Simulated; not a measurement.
# The substitutional impurity Cl_C in SiC (F-43m) at charge −1, part 2 of 2

Aim: the structure, spin and electronic states of Cl_C in SiC (F-43m) with charge −1. The model is a cell of 54 host atoms with 1 C taken out and 1 Cl put in.

Plane-wave PAW DFT, r2SCAN; relaxation and single points of a defect supercell at fixed charge in a uniform background.

So far. Step 2 (Geometry, r2SCAN): Among the atoms that came to bonding distance: Si33–Si3 2.51 Å (from 3.08); Si33–Si19 2.51 Å (from 3.08); Si33–Si21 2.57 Å (from 3.08).

## (3) Single point on the relaxed structure

Level of this step: plane-wave PAW DFT, r2SCAN; single point of a charged defect supercell on the structure relaxed with r2SCAN; PAW set soft_1.

This run also reports how far each state near the gap is spread.

The input, qm1.point/input.yaml:

```yaml
crystal:
  checkpoint: "../qm1.relax.run"
  host: checkpoint
total_charge: -1
basis:
  ecutwfc: 500
  xc_grid: 2
hamiltonian:
  xc: r2scan
  pseudopotentials: { kind: paw, paw: { folder: soft_1 } }
kpoints:
  mp_grid: { grid: [2, 2, 2], shift: [0.5, 0.5, 0.5] }
scf:
  occupations: { method: fixed }
  max_iter: 100
output:
  forces: true
  eigenvalues: true
  charged_corrections:
    epsilon: 7.06
    static_epsilon: 10.43
    defect_position: [0.416667, 0.416667, 0.416667]
  eigenstates: { localisation: true }
  populations: true
  band_densities: [{ bands: [v1, v1] }, { bands: [c1, c1] }]
  write_density: true
  write_potential: true
  volumetric_format: npy
checkpoint:
  read: "../qm1.relax.run"
  write: "../qm1.point.run"
  compress: false
  write_wavefunctions: false
  write_every: 100000
```

Run with:

```sh
$ dft run input.yaml --threads 4 --pin off --max-ram 7536MiB --backend cpu --events-out ev --progress --plain --runs-dir out
```

Numbers of over 12 decimals in the logs are rounded to 6 here.

The log of the run:

```text
[...]
Warning: at least one further symmetry operation maps every atom of the structure, as the run holds it, onto an atom to within 3.07e-5 (fractional), and is not used: no operation is sought that the atoms, as the run holds them, miss by more than 2.00e-5, [...]
crystal.checkpoint: the structure is that of <dir>, a `relax` run, at its step 10: its result, under r2scan at a charge of -1 e; 54 atoms read, 0 with a starting moment; crystal.structure_sha256 for this input is
[...]
Crystal: 54 atoms, lattice volume = 558.142 Å³
Basis set: ecut = 500 eV, 14163 PW (Γ), exchange–correlation on 144×144×144 points (8 copies of the dense FFT grid, shifted against one another)
Bands: 164, of which v1, the nominal top of the filled ones, is band 110 counted from 1 (109 counted from 0)
Symmetry: 1 space group operations
[...]
k-points: 4 of 8 (time reversal used)
[...]
SCF iter   1: F=—  HF=-24879.910853 eV  |F-HF|=—  |Δ(HF+E_count)|=         —  Δρ=2.19e-6  dr2=2.31e-8  dr2_τ=5.44e-10  ethr=3.32e-11  ⟨swp⟩=3.0  Hψ=1532  notcnv=0
[...]
SCF iter   2: F=-24879.910853 eV  HF=-24879.910853 eV  |F-HF|=3.86e-9  |Δ(HF+E_count)|=   6.61e-9  Δρ=1.38e-6  dr2=9.42e-9  dr2_τ=1.76e-10  ethr=1.05e-11  ⟨swp⟩=8.0  Hψ=3345  notcnv=0
SCF 1 converged in 2 iterations: F = -24879.910853 eV  dr2 = 9.42e-9
[...]
SCF converged after 2 iterations
Free energy (F): -24879.910853 eV
[...]
Internal energy: -24879.910853 eV  (E = F + TS)
E sigma→0 (E₀):  -24879.910853 eV
Fermi energy:    11.819350 eV
[...]
--- Forces (eV/Å), atoms counted from 1 ---
  atom   1  Si    -0.00127980    -0.00122699    -0.00060497
  atom   2  C     -0.00122548     0.00059720    -0.00096639
  [... 9 atoms left out ...]
  atom  12  C     -0.00223319     0.00313282     0.00220710
  [... 3 atoms left out ...]
  atom  16  C     -0.00285626     0.00239331    -0.00121850
  [... 7 atoms left out ...]
  atom  24  C      0.00018216    -0.00310666     0.00290064
  [... 2 atoms left out ...]
  atom  27  Si     0.00662578     0.00096687     0.00408476
  atom  28  Cl     0.00014144    -0.00035612     0.00082499
  atom  29  Si     0.00247748    -0.00064104     0.00204598
  atom  30  C     -0.00449288    -0.00464672     0.00029599
  [... 2 atoms left out ...]
  atom  33  Si     0.00003631     0.00051421    -0.00094983
  [... 10 atoms left out ...]
  atom  44  C      0.00054195     0.00090075    -0.00104177
  atom  45  Si     0.00295257     0.00228761     0.00202788
  [... 9 atoms left out ...]
  max |Σ_I F_I| component: 8.99e-4 eV/Å
--- Charged-cell corrections in eV (Makov–Payne, q = -1.000 e, ε = 7.060 of the electrons, 10.430 with the ions) ---
[...]
E_corr1          = +0.357746  (monopole, q²α_M/2εL)
  F Makov-Payne    = n/a  (the rows are of the electrons' constant alone; dft place-levels tells what screens the charge)
[...]
--- Band table (eV) ---
[...]
[... further k-points left out ...]
--- Löwdin populations: 54 sites ---
  site symbol       q [e]
     0     Si      2.9659
     1      C      4.9911
  [... 9 atoms left out ...]
    11      C      4.9873
  [... 3 atoms left out ...]
    15      C      4.9971
  [... 7 atoms left out ...]
    23      C      4.9995
  [... 2 atoms left out ...]
    26     Si      3.2332
    27     Cl      6.9645
    28     Si      2.9568
    29      C      4.9997
  [... 2 atoms left out ...]
    32     Si      3.2101
  [... 10 atoms left out ...]
    43      C      4.9873
    44     Si      2.9568
  [... 9 atoms left out ...]
  spilling = 0.012071 (of n_electrons = 220.000000)
--- Band densities, each state counted as filled ---
  window                                       electrons  max residual (eV)  cut levels
  bands: [v1, v1]                               2.000000             2.6e-9           0
  bands: [c1, c1]                               2.000000             3.4e-5           0
```

Wall time 9.4 s (4 threads of Intel Xeon 6975P-C (Granite Rapids), shared host); peak memory 2.5 GiB; 35 s of CPU time.

From eigenstates.tsv, first k-point; energies on the run's zero. The participation number counts the atoms that a state is spread over, of 54; bands count from 0.

| spin | band | energy (eV) | occupation | participation | largest share on | share |
| --- | --- | --- | --- | --- | --- | --- |
| both | 104 | 8.891 | 2.00 | 31.8 | C24 | 0.06 |
| both | 105 | 8.923 | 2.00 | 30.6 | C34 | 0.08 |
| both | 106 | 9.314 | 2.00 | 35.5 | C34 | 0.05 |
| both | 107 | 9.328 | 2.00 | 36.6 | C34 | 0.04 |
| both | 108 | 10.971 | 2.00 | 24.2 | Si27 | 0.11 |
| both | 109 | 11.462 | 2.00 | 22.1 | Si33 | 0.12 |
| both | 110 | 12.291 | 0.00 | 42.5 | Si7 | 0.05 |
| both | 111 | 12.311 | 0.00 | 29.4 | Si45 | 0.09 |
| both | 112 | 12.850 | 0.00 | 44.2 | Si7 | 0.04 |
| both | 113 | 13.030 | 0.00 | 41.8 | Cl28 | 0.05 |
| both | 114 | 13.075 | 0.00 | 46.6 | Si1 | 0.04 |

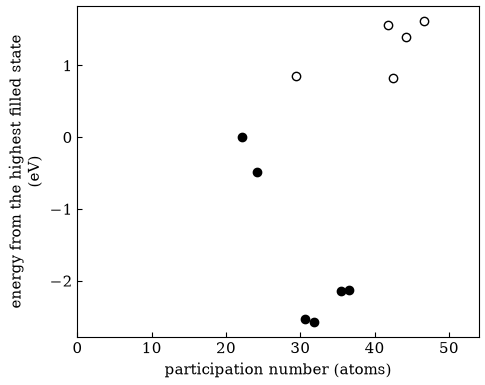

States next to the filling edge at the first k-point: energy against spread. Filled marks are occupied, open marks empty.

Under r2SCAN at the first k-point of a 2×2×2 shifted mesh, the highest filled state is spread over 22 of 54 atoms, and the lowest empty one, 0.83 eV above it, is spread over 43 of 54 atoms.

Löwdin populations of the atoms near the centre, and their excess over far atoms of the same element, which can also hold differences between inequivalent host sites (the log counts sites from 0):

| atom | distance from the centre (Å) | electrons | excess |
| --- | --- | --- | --- |
| Cl28 | 0.01 | 6.964 | - |
| Si29 | 2.19 | 2.957 | -0.014 |
| Si45 | 2.20 | 2.957 | -0.014 |
| Si33 | 2.55 | 3.210 | 0.239 |
| Si27 | 2.57 | 3.233 | 0.262 |
| C12 | 3.08 | 4.987 | -0.003 |
| C44 | 3.09 | 4.987 | -0.003 |
| C24 | 3.10 | 5.000 | 0.009 |

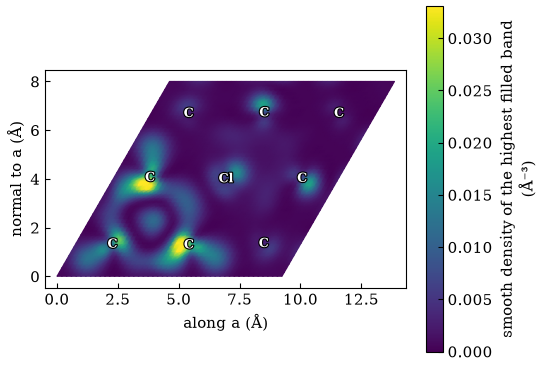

Smooth density of the highest filled band in the ac plane at fractional y = 0.417, through the centre, with atoms of C and Cl within 0.45 Å of it.

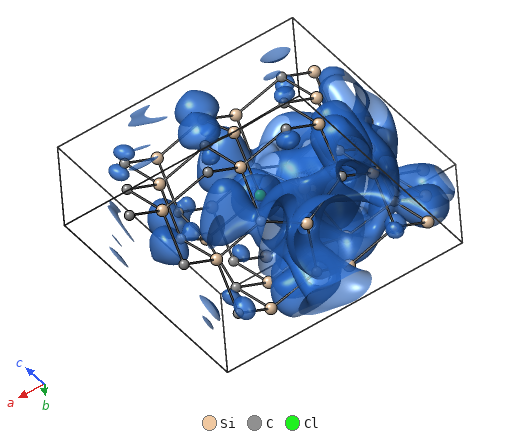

Surface of smooth density of the highest filled band = 0.0043 Å⁻³, which holds about 70 % of the integral of its size.

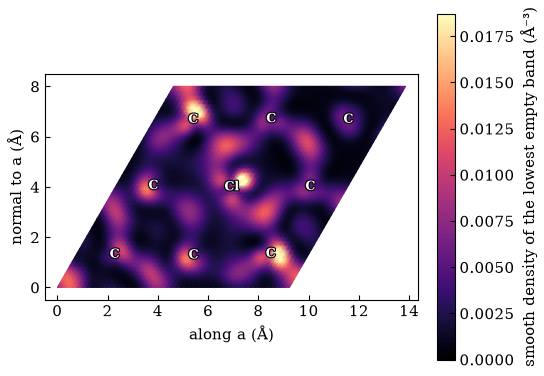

Smooth density of the lowest empty band in the ac plane at fractional y = 0.417, through the centre, with atoms of C and Cl within 0.45 Å of it.

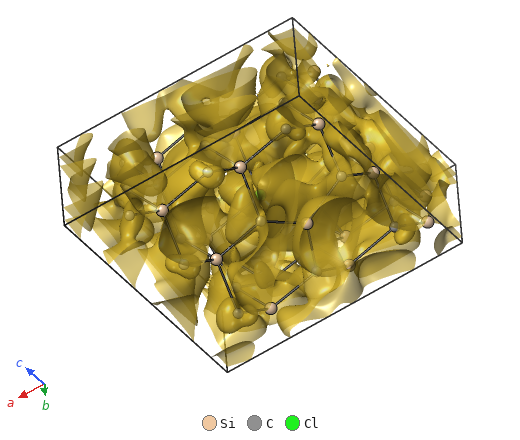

Surface of smooth density of the lowest empty band = 0.0034 Å⁻³, which holds about 70 % of the integral of its size.

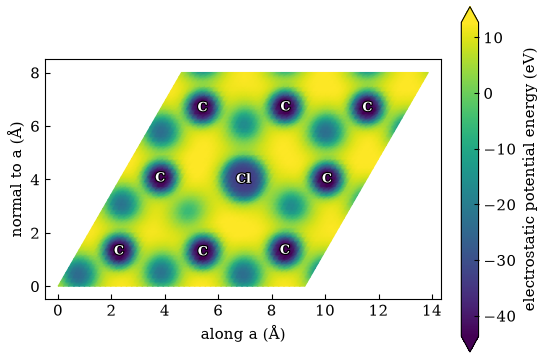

Electrostatic potential energy in the ac plane at fractional y = 0.417, through the centre, with atoms of C and Cl within 0.45 Å of it. With pseudopotentials it is smooth inside the atoms' cores, unlike the true potential.

From the caveats of place-levels on the r2SCAN run of this state at a 2×2×2 shifted mesh, each cut to its opening words:

- charge −1: it parts from the run at its places by a charge that spreads by about 2.2 Å along one vector (1.3 Å or more is wide), by its potential at epsilon 7.06, taken [...]
- charge −1: a band-filling correction moves a carrier to the host's band edge, which changes its energy by -0.694 eV

## (4) Summary of results

```yaml
charge: −1
total_moment: none, the run has no spin polarisation
energy_gained_in_the_first_finished_relaxation_of_this_state_as_set_up: 8.66 eV, from the randomly displaced start
largest_displacement_from_the_ideal_sites: 0.68 Å
neighbours_of_cl28: Si 2.20, Si 2.20, Si 2.54, Si 2.57, C 3.08, C 3.08, C 3.10, C 3.10, C 3.11, C 3.11, C 3.11, C 3.11, C 3.11, C 3.11 Å
move_of_cl28_off_its_site: 0.01 Å
highest_filled_state_at_the_first_k_point: spread over 22 of 54 atoms
lowest_empty_state_at_the_first_k_point: 0.83 eV above it, spread over 43 of 54 atoms
```

At charge −1 the cell relaxes by 8.66 eV from its start (a figure that depends in part on that start) in its first finished relaxation; after the last one (r2SCAN) atoms stand up to 0.68 Å from the ideal sites; at the first k-point the highest filled state is spread over 22 of 54 atoms and the lowest empty one lies 0.83 eV above it. place-levels (r2SCAN) holds charge −1 at 0 μB (lowest) and 2 μB (0.15 eV over the lowest), and puts (0/−1) at 1.97 eV (with band filling) (no change of the lowest state) above the valence top, with a gap of 1.71 eV. The energy fell by 8.660 eV from the randomly displaced start; against the sites as typed, Si27 ends farthest off, by 0.68 Å, once the mean shift is taken out. Against a neutral run at the same places, place-levels reads the difference in charge as wide (2.25 Å where it is widest against the cell, wide from 1.31 Å); the carrier so read can be that of either run. Under r2SCAN at a 2×2×2 shifted mesh, the place-levels run that reads this state adds a band-filling term of -0.69 eV, which it does where it finds carriers beyond a band edge of the host. Keep in mind: r2SCAN makes the gap too small and tends to spread out bound carriers.

[Logs are printed without paths, hosts, clocks, repeated set-up lines and the standing remarks that a program may print on its own settings, such as how far it seeks lower states.]

[Hosts, paths, dates, database ids (printed as entryN), source tags and the programs' standing remarks are cut or masked in the printed files.]

[A defect's name tells the site on which it was built; relaxed atoms can leave that site.]

[For some hosts the program warned that the k-mesh of the response run may be too coarse for force constants and the static dielectric constant; such warnings are not shown here.]
